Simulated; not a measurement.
## Run report: Ti, geometry relaxation (part 1 of 2)

The run: geometry relaxation of Ti (slab, 6 atoms in the cell). Method and program: DFT PBEsol, scalar-relativistic, plane waves, PAW, no spin polarisation.

The structure derives from a Materials Project entry. The input holds or restrains some coordinates. Forces given for the steps count only the free coordinates. It belongs to a series of runs on one base structure; here: clean slab, lower half held. Figures and captions count atoms from 1; the log counts them from 0 in places.

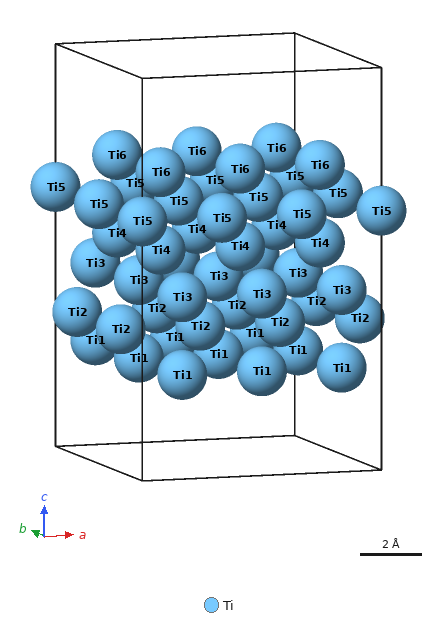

Fig. 1: The starting structure (spheres-only view of the 3 × 2 repeat of the cell, with the vacuum cut short, seen slightly off an axis; atoms are numbered from 1 in the order of the input). An atom can appear more than once, as a periodic image.

Input
```yaml
crystal:
  lattice:
    - [2.7987936508, 0.0, 0.0]
    - [0.0, 4.515290058, 0.0]
    - [0.0, 0.0, 23.5172598261]
  atoms:
    - { symbol: Ti, position: [0.5, 0.0, 0.3614366666] }
    - { symbol: Ti, position: [0.0, 0.5, 0.416862] }
    - { symbol: Ti, position: [0.5, 0.0, 0.4722873333] }
    - { symbol: Ti, position: [0.5, 0.5, 0.5277126667] }
    - { symbol: Ti, position: [0.0, 0.0, 0.583138] }
    - { symbol: Ti, position: [0.5, 0.5, 0.6385633334] }
basis:
  ecutwfc: 420
kpoints:
  mp_grid: { grid: [10, 7, 1] }
hamiltonian:
  xc: pbesol
scf:
  occupations: { method: gaussian, width: 0.1 }
output:
  forces: true
  eigenvalues: true
  write_density: true
  write_potential: true
  elf: true
  volumetric_format: npy
relax:
  adjacent_minimum: "off"
  f_tol: 0.03
  max_steps: 70
  constraints: [{ sites: [0, 1, 2] }]
efield:
  axis: 3
  dipole_correction: true
  ramp_width: 0.04
```

Run on 2 threads of Intel Xeon (Sapphire Rapids), 32 GiB of memory available, shared host.

Launch command:
```bash
dft run input.yaml --threads 2 --pin off --max-ram 5120MiB --backend cpu --events-out ev --progress --plain --runs-dir out
```

The program's output
```
Engine: dft, x86_64-unknown-linux-gnu
Pseudopotentials: kind: paw
Pseudopotential: Ti, paw, valence charge 12, recommended cutoff 420 eV (normal), Ti.paw
Functional definition: PBEsol
  exchange = pbesol_x
  correlation = pbesol_c
Crystal: 6 atoms, lattice volume = 297.196 Å³
Basis set: ecut = 420 eV, 5813 PW (Γ), exchange–correlation on 40×64×320 points (8 copies of the dense FFT grid, shifted against one another)
Bands: 44, of which v1, the nominal top of the filled ones, is band 36 counted from 1 (35 counted from 0)
Symmetry: 4 space group operations
k-points: 24 of 70
Non-local potential: Ti, projectors of the file, l = 0: 3, l = 1: 2, l = 2: 3, l = 3: 1
PAW form: soft (Blöchl's): semilocal exchange-correlation on the pseudo side does not see the compensation charge
PAW frozen core: Ti, regenerated for the run's functional, and the local potential with it (the file was generated under x = pbe(κ = 0.804, μ = 0.2195149727645171), c = pbe(β = 0.06672455060314922))
PAW one-centre angular grid: Ti, 590 points (default); XC on 64 Gauss nodes
Initial density: superposition of atomic densities (neutral atoms: chi_scale 0, normalization atom), corrected by the library's trained network
Initial wavefunctions: pseudopotential atomic-orbital guess
Functional: x = pbesol(κ = 0.804, μ = 0.12345679012345678), c = pbesol(β = 0.046)
SCF iter   1: F=—  HF=-14839.622645 eV  |F-HF|=—  |Δ(HF+E_count)|=         —  Δρ=7.02e-3  dr2=2.42e-1  ethr=1.77e-3  p=0.000 e·Å  D=4.45e-14 V/Å  ΔV_dip=-0.00 eV  dr2_dipole=5.35e-8  V_vac-E_F(+/−)=3.75/3.75 eV  ⟨swp⟩=8.9  Hψ=4949  notcnv=0
efield: sawtooth ramp at fractional position 0.9800 (placed from the atoms, in the widest stretch of the axis that holds none; the zero of the levels goes with the place), width 0.0400; the density the first Hamiltonian is built on has a dipole p = 0.000 e·Å; the dipole correction subtracts the counter field D = 4.45e-14 V/Å, which shifts the + side's vacuum level by -0.00 eV against the − side's; the planar-averaged density in the ramp window peaks in size at 3.3e-5 e/Å³
preconditioner: auto → LDOS  [metal: Δε(μ)=0.027 eV  Ē_g=2.192 eV  σ=0.100 eV  W_gap=0.15  n_scr=42 (ndim 8)  ℏωp=10.6 eV  f_vac=0.568  D(μ)=7.32/eV (n_scr^D=36)  β→1.0]
SCF iter   2: F=—  HF=-14839.599225 eV  |F-HF|=—  |Δ(HF+E_count)|=   2.34e-2  Δρ=5.28e-3  dr2=1.30e-1  ethr=3.36e-4  p=-0.000 e·Å  D=-1.01e-5 V/Å  ΔV_dip=0.00 eV  dr2_dipole=5.22e-7  V_vac-E_F(+/−)=3.42/3.42 eV  ⟨swp⟩=3.5  Hψ=2526  notcnv=0  defer=17
SCF iter   3: F=—  HF=-14839.584844 eV  |F-HF|=—  |Δ(HF+E_count)|=   1.44e-2  Δρ=9.02e-4  dr2=4.23e-3  ethr=1.81e-4  p=-0.000 e·Å  D=-9.10e-7 V/Å  ΔV_dip=0.00 eV  dr2_dipole=1.42e-9  V_vac-E_F(+/−)=3.50/3.50 eV  ⟨swp⟩=2.0  Hψ=1477  notcnv=0  defer=17
SCF iter   4: F=—  HF=-14839.585043 eV  |F-HF|=—  |Δ(HF+E_count)|=   1.99e-4  Δρ=4.94e-4  dr2=1.15e-3  ethr=5.88e-6  p=-0.000 e·Å  D=-1.48e-6 V/Å  ΔV_dip=0.00 eV  dr2_dipole=6.93e-11  V_vac-E_F(+/−)=3.46/3.46 eV  ⟨swp⟩=2.3  Hψ=1462  notcnv=0  defer=17
SCF iter   5: F=—  HF=-14839.585086 eV  |F-HF|=—  |Δ(HF+E_count)|=   4.37e-5  Δρ=1.52e-4  dr2=8.52e-5  ethr=1.59e-6  p=-0.000 e·Å  D=-1.58e-6 V/Å  ΔV_dip=0.00 eV  dr2_dipole=1.08e-10  V_vac-E_F(+/−)=3.46/3.46 eV  ⟨swp⟩=2.0  Hψ=1292  notcnv=0  defer=17
SCF iter   6: F=-14839.585100 eV  HF=-14839.585097 eV  |F-HF|=2.38e-6  |Δ(HF+E_count)|=   1.08e-5  Δρ=4.03e-5  dr2=6.68e-6  ethr=3.12e-8  p=-0.000 e·Å  D=-7.57e-7 V/Å  ΔV_dip=0.00 eV  dr2_dipole=7.68e-13  V_vac-E_F(+/−)=3.45/3.45 eV  ⟨swp⟩=21.0  Hψ=11254  notcnv=0
SCF 1 converged in 6 iterations: F = -14839.585100 eV  dr2 = 6.68e-6
  greatest PAW one-centre occupation: 0.999 electrons in one spin orbital (limit 2), on the Ti atom at site 4 (counted from 0), in its partial waves of l = 0
relax step   1: F+E_penalty+E_count = -14839.58509954 eV  Δ(F+E_penalty+E_count) = +0.000e0 eV  max|allowed force component| = 3.660e-1 eV/Å  Δτ_max = 0.0000 Å  (6 SCF iters, dr2 threshold 2.25e-5 eV, accepted)
Initial density: handed on by an earlier stage of this run
Initial wavefunctions: those handed on with the density
iter 1 solved again at ethr=3.34e-4 eV; its pass at ethr=3.10e-3 eV (dr2=2.40e-1 eV) is discarded
SCF iter   1: F=—  HF=-14839.609686 eV  |F-HF|=—  |Δ(HF+E_count)|=         —  Δρ=4.76e-3  dr2=2.88e-1  ethr=3.34e-4  p=-0.000 e·Å  D=-9.40e-7 V/Å  ΔV_dip=0.00 eV  dr2_dipole=3.15e-2  V_vac-E_F(+/−)=3.47/3.47 eV  ⟨swp⟩=1.0  Hψ=3219  notcnv=0  defer=18
efield: sawtooth ramp at fractional position 0.9800 (handed on by an earlier solve), width 0.0400; the density the first Hamiltonian is built on has a dipole p = -0.000 e·Å; the dipole correction subtracts the counter field D = -9.40e-7 V/Å, which shifts the + side's vacuum level by +0.00 eV against the − side's; the planar-averaged density in the ramp window peaks in size at 2.2e-6 e/Å³
eigensolver tolerance schedule calibrated: the retry pair's looser diagonalisation under-reported the residual by θ = 0.17 (0.17/decade); ethr = c·dr2/N_el runs at the constant in force after the calibration composes with the one it found (an armed cap, an earlier calibration), c = 3.4e-2
preconditioner: auto → LDOS  [metal: Δε(μ)=0.031 eV  Ē_g=2.177 eV  σ=0.100 eV  W_gap=0.17  n_scr=42 (ndim 8)  ℏωp=10.6 eV  f_vac=0.574  D(μ)=8.58/eV (n_scr^D=48)  β→1.0]
SCF iter   2: F=—  HF=-14839.599619 eV  |F-HF|=—  |Δ(HF+E_count)|=   1.01e-2  Δρ=2.51e-3  dr2=4.64e-2  ethr=1.37e-4  p=0.003 e·Å  D=1.81e-3 V/Å  ΔV_dip=-0.04 eV  dr2_dipole=6.36e-5  V_vac-E_F(+/−)=3.41/3.45 eV  ⟨swp⟩=2.8  Hψ=1689  notcnv=0  defer=18
SCF iter   3: F=—  HF=-14839.595800 eV  |F-HF|=—  |Δ(HF+E_count)|=   3.82e-3  Δρ=7.18e-4  dr2=4.69e-3  ethr=2.21e-5  p=-0.002 e·Å  D=-1.09e-3 V/Å  ΔV_dip=0.03 eV  dr2_dipole=4.61e-4  V_vac-E_F(+/−)=3.48/3.46 eV  ⟨swp⟩=2.5  Hψ=1872  notcnv=0  defer=18
SCF iter   4: F=—  HF=-14839.595126 eV  |F-HF|=—  |Δ(HF+E_count)|=   6.74e-4  Δρ=2.34e-4  dr2=4.82e-4  ethr=2.24e-6  p=-0.003 e·Å  D=-1.81e-3 V/Å  ΔV_dip=0.04 eV  dr2_dipole=1.81e-4  V_vac-E_F(+/−)=3.50/3.46 eV  ⟨swp⟩=2.8  Hψ=1880  notcnv=0  defer=18
SCF iter   5: F=—  HF=-14839.595166 eV  |F-HF|=—  |Δ(HF+E_count)|=   4.00e-5  Δρ=8.49e-5  dr2=2.86e-5  ethr=2.30e-7  p=-0.004 e·Å  D=-2.52e-3 V/Å  ΔV_dip=0.06 eV  dr2_dipole=2.33e-7  V_vac-E_F(+/−)=3.52/3.46 eV  ⟨swp⟩=2.6  Hψ=1736  notcnv=0  defer=18
SCF iter   6: F=-14839.595181 eV  HF=-14839.595181 eV  |F-HF|=1.27e-7  |Δ(HF+E_count)|=   1.45e-5  Δρ=2.82e-5  dr2=4.83e-6  ethr=3.99e-9  p=-0.005 e·Å  D=-2.90e-3 V/Å  ΔV_dip=0.07 eV  dr2_dipole=1.62e-10  V_vac-E_F(+/−)=3.52/3.46 eV  ⟨swp⟩=20.5  Hψ=10661  notcnv=0
SCF 2 converged in 6 iterations: F = -14839.595181 eV  dr2 = 4.83e-6
  greatest PAW one-centre occupation: 0.999 electrons in one spin orbital (limit 2), on the Ti atom at site 1 (counted from 0), in its partial waves of l = 0
relax step   2: F+E_penalty+E_count = -14839.59518083 eV  Δ(F+E_penalty+E_count) = -1.008e-2 eV  max|allowed force component| = 1.815e-1 eV/Å  Δτ_max = 0.0835 Å  (6 SCF iters, dr2 threshold 8.37e-6 eV, accepted)
SCF iter   1: F=—  HF=-14839.603175 eV  |F-HF|=—  |Δ(HF+E_count)|=         —  Δρ=2.21e-3  dr2=9.18e-2  ethr=9.00e-4  p=-0.005 e·Å  D=-2.90e-3 V/Å  ΔV_dip=0.07 eV  dr2_dipole=1.38e-2  V_vac-E_F(+/−)=3.52/3.45 eV  ⟨swp⟩=3.0  Hψ=1883  notcnv=0  defer=13
efield: sawtooth ramp at fractional position 0.9800 (handed on by an earlier solve), width 0.0400; the density the first Hamiltonian is built on has a dipole p = -0.005 e·Å; the dipole correction subtracts the counter field D = -2.90e-3 V/Å, which shifts the + side's vacuum level by +0.07 eV against the − side's; the planar-averaged density in the ramp window peaks in size at 1.8e-6 e/Å³
preconditioner: auto → LDOS  [metal: Δε(μ)=0.035 eV  Ē_g=2.174 eV  σ=0.100 eV  W_gap=0.19  n_scr=42 (ndim 8)  ℏωp=10.6 eV  f_vac=0.573  D(μ)=8.36/eV (n_scr^D=44)  β→1.0]
SCF iter   2: F=—  HF=-14839.599605 eV  |F-HF|=—  |Δ(HF+E_count)|=   3.57e-3  Δρ=1.04e-3  dr2=7.54e-3  ethr=1.27e-4  p=-0.003 e·Å  D=-2.11e-3 V/Å  ΔV_dip=0.05 eV  dr2_dipole=2.48e-4  V_vac-E_F(+/−)=3.50/3.45 eV  ⟨swp⟩=1.3  Hψ=1258  notcnv=0  defer=17
SCF iter   3: F=—  HF=-14839.599407 eV  |F-HF|=—  |Δ(HF+E_count)|=   1.97e-4  Δρ=2.90e-4  dr2=6.33e-4  ethr=1.05e-5  p=-0.004 e·Å  D=-2.51e-3 V/Å  ΔV_dip=0.06 eV  dr2_dipole=6.19e-5  V_vac-E_F(+/−)=3.51/3.45 eV  ⟨swp⟩=2.0  Hψ=1341  notcnv=0  defer=17
SCF iter   4: F=—  HF=-14839.599067 eV  |F-HF|=—  |Δ(HF+E_count)|=   3.40e-4  Δρ=6.33e-5  dr2=2.74e-5  ethr=8.80e-7  p=-0.004 e·Å  D=-2.53e-3 V/Å  ΔV_dip=0.06 eV  dr2_dipole=4.45e-7  V_vac-E_F(+/−)=3.51/3.45 eV  ⟨swp⟩=2.0  Hψ=1452  notcnv=0  defer=17
SCF iter   5: F=—  HF=-14839.599069 eV  |F-HF|=—  |Δ(HF+E_count)|=   1.66e-6  Δρ=2.04e-5  dr2=2.63e-6  ethr=2.86e-9  p=-0.004 e·Å  D=-2.61e-3 V/Å  ΔV_dip=0.06 eV  dr2_dipole=3.77e-7  V_vac-E_F(+/−)=3.51/3.45 eV  ⟨swp⟩=20.1  Hψ=10733  notcnv=0
SCF iter   6: F=-14839.599070 eV  HF=-14839.599070 eV  |F-HF|=8.09e-8  |Δ(HF+E_count)|=   7.43e-7  Δρ=7.79e-6  dr2=4.18e-7  ethr=2.86e-9  p=-0.004 e·Å  D=-2.65e-3 V/Å  ΔV_dip=0.06 eV  dr2_dipole=1.57e-8  V_vac-E_F(+/−)=3.51/3.45 eV  ⟨swp⟩=12.8  Hψ=7890  notcnv=0
SCF 3 converged in 6 iterations: F = -14839.599070 eV  dr2 = 4.18e-7
relax step   3: F+E_penalty+E_count = -14839.59906981 eV  Δ(F+E_penalty+E_count) = -3.889e-3 eV  max|allowed force component| = 1.893e-2 eV/Å  Δτ_max = 0.0404 Å  (6 SCF iters, dr2 threshold 2.06e-6 eV, accepted)
iter 1 solved again at ethr=5.92e-10 eV; its pass at ethr=3.10e-3 eV (dr2=4.26e-7 eV) is discarded
SCF iter   1: F=—  HF=-14839.599293 eV  |F-HF|=—  |Δ(HF+E_count)|=         —  Δρ=7.81e-6  dr2=4.25e-7  ethr=5.92e-10  p=-0.004 e·Å  D=-2.65e-3 V/Å  ΔV_dip=0.06 eV  dr2_dipole=1.80e-8  V_vac-E_F(+/−)=3.51/3.45 eV  ⟨swp⟩=1.0  Hψ=2688  notcnv=0
efield: sawtooth ramp at fractional position 0.9800 (handed on by an earlier solve), width 0.0400; the density the first Hamiltonian is built on has a dipole p = -0.004 e·Å; the dipole correction subtracts the counter field D = -2.65e-3 V/Å, which shifts the + side's vacuum level by +0.06 eV against the − side's; the planar-averaged density in the ramp window peaks in size at 1.8e-6 e/Å³
preconditioner: auto → LDOS  [metal: Δε(μ)=0.037 eV  Ē_g=2.171 eV  σ=0.100 eV  W_gap=0.20  n_scr=42 (ndim 8)  ℏωp=10.6 eV  f_vac=0.573  D(μ)=8.40/eV (n_scr^D=48)  β→1.0]
SCF iter   2: F=—  HF=-14839.599070 eV  |F-HF|=—  |Δ(HF+E_count)|=   2.23e-4  Δρ=3.66e-6  dr2=7.56e-8  ethr=1.39e-10  p=-0.004 e·Å  D=-2.68e-3 V/Å  ΔV_dip=0.06 eV  dr2_dipole=1.55e-10  V_vac-E_F(+/−)=3.51/3.45 eV  ⟨swp⟩=9.2  Hψ=7330  notcnv=0
SCF iter   3: F=-14839.599070 eV  HF=-14839.599070 eV  |F-HF|=2.17e-8  |Δ(HF+E_count)|=   3.98e-8  Δρ=2.55e-6  dr2=4.15e-8  ethr=1.05e-10  p=-0.004 e·Å  D=-2.69e-3 V/Å  ΔV_dip=0.06 eV  dr2_dipole=7.44e-10  V_vac-E_F(+/−)=3.51/3.45 eV  ⟨swp⟩=8.4  Hψ=6926  notcnv=0
SCF 4 converged in 3 iterations: F = -14839.599070 eV  dr2 = 4.15e-8
relax step   4: F+E_penalty+E_count = -14839.59907010 eV  Δ(F+E_penalty+E_count) = -2.886e-7 eV  max|allowed force component| = 1.912e-2 eV/Å  Δτ_max = 0.0000 Å  (3 SCF iters, accepted)
```

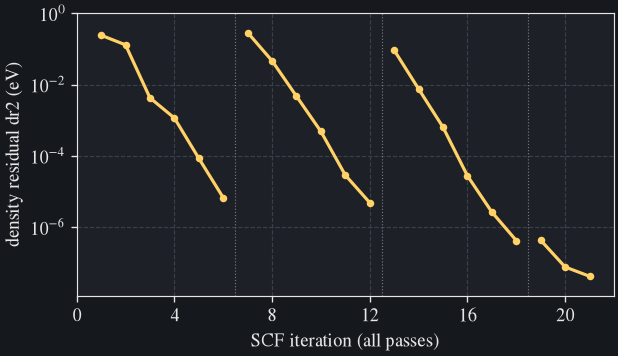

Fig. 2: Convergence of the self-consistent field: density residual dr2 against the SCF iteration. The dotted lines part the SCF passes of the relaxation: geometry steps, rejected trials and re-solves on a re-selected basis. The passes take 6, 6, 6 and 3 iterations.

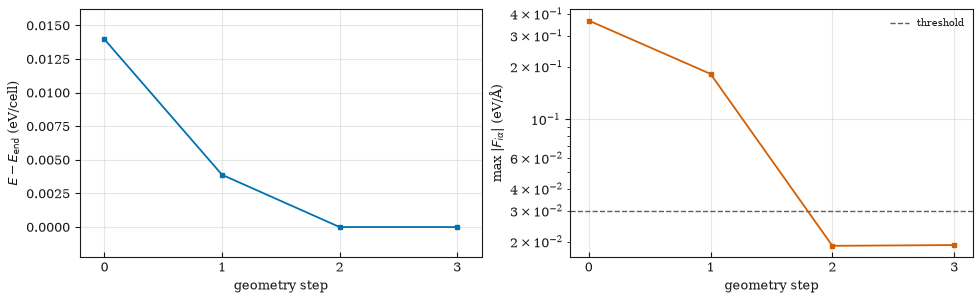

Fig. 3: Progress of the restrained relaxation, step by step (the first geometry is step 0 here and step 1 in the log).

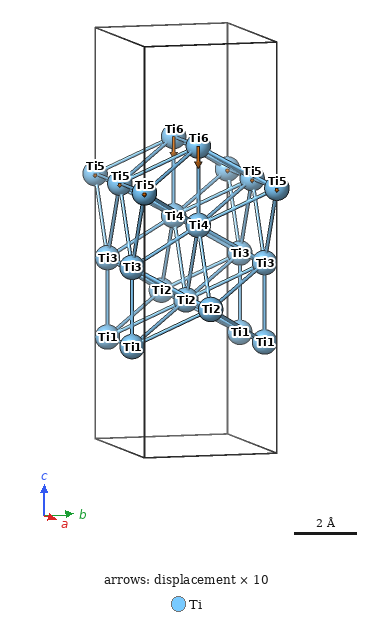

Fig. 4: The starting structure with the displacements as orange arrows, magnified 10 times (ball-and-stick view of the 2 × 1 repeat of the cell, with the vacuum cut short, seen slightly off an axis). Over 3 geometry steps the energy falls by 14.0 meV per cell of the calculation. The largest force component goes from 0.37 to 0.019 eV/Å. The atom that moves furthest is Ti6 (0.076 Å). The cell doesn't change. Among the contacts that change: Ti4–Ti6 2.607 → 2.524 Å, Ti5–Ti6 2.959 → 2.933 Å, Ti3–Ti5 2.959 → 2.945 Å. (Atoms are counted from 1 in the order of the input.)
